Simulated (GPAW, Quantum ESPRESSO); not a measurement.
The O K edge of atom 3 in AlHO2 (delta-AlOOH, Pmn2_1), with 1 H at 1.05 Å, 2 Al at 1.96 Å and 1 Al at 2.03 Å (distorted tetrahedral, site symmetry m), was computed in 2 ways: full core hole (charged cell) and no core hole. Program and functional: Quantum ESPRESSO XSpectra, LDA, Lorentzian half width 0.3 eV up to 4 eV, rising linearly to 2.5 eV at 25 eV; cells of 8 and 16 atoms (the run without a hole in the smaller).

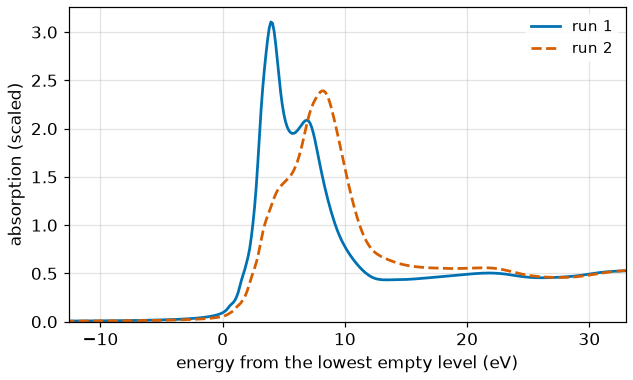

Each run is counted from its own lowest empty level or Fermi level and scaled to a mean of 1 over its first 20 eV. (XSpectra's own axis starts at xe0, in the gap; it has been shifted.)

Question: Which run is which?

Run 1: full core hole (charged cell) (area from −2 to 6 eV 9.1, main maxima 3.9 eV (3.10) and 6.9 eV (2.09)). Run 2: no core hole (area from −2 to 6 eV 4.7, main maxima 8.3 eV (2.39)). With each curve scaled to its own mean, the area from −2 to 6 eV with the hole is 9.1 against 4.7, and the centre of weight from −1 to 20 eV moves by -1.6 eV: the hole pulls the absorber's empty states down.

Wall times in the study that this comes from, which may hold more runs than are used here (LDA, AlHO2, cutoff 50 Ry), on shared hosts:

| program | run | atoms | k-mesh | core hole | hardware | wall time |
| --- | --- | --- | --- | --- | --- | --- |
| Quantum ESPRESSO's pw.x | SCF | 8 | 9×6×6 | – | 4 MPI ranks of Arm Neoverse V2 | 27 s |
| Quantum ESPRESSO's xspectra.x | a stored spectrum broadened anew | 8 | 8×5×5 | – | 1 thread of Arm Neoverse V2 | 6.7 s |
| Quantum ESPRESSO's pw.x | SCF | 16 | 4×4×4 | FCH | 4 MPI ranks of Arm Neoverse V2 | 50 s |
| Quantum ESPRESSO's xspectra.x | a stored spectrum broadened anew | 16 | 5×5×5 | FCH | 1 thread of Arm Neoverse V2 | 5.1 s |

Each time is that of one step. Some steps read the files of earlier runs, which need not all be listed here.

[Hosts, paths, dates, database ids (printed as entryN), source tags and the programs' standing remarks are cut or masked in the printed files.]

[Lists of maxima count a maximum above −3 eV only where it reaches 4 % of the highest in the window and stands out from its surroundings by 2 % of it (1.5 % where it reaches 55 %); shoulders and weaker maxima are passed over, and of the rest the first, up to two pre-edge ones and the few strongest are named.]

[This study's Quantum ESPRESSO runs used version 7.5.]
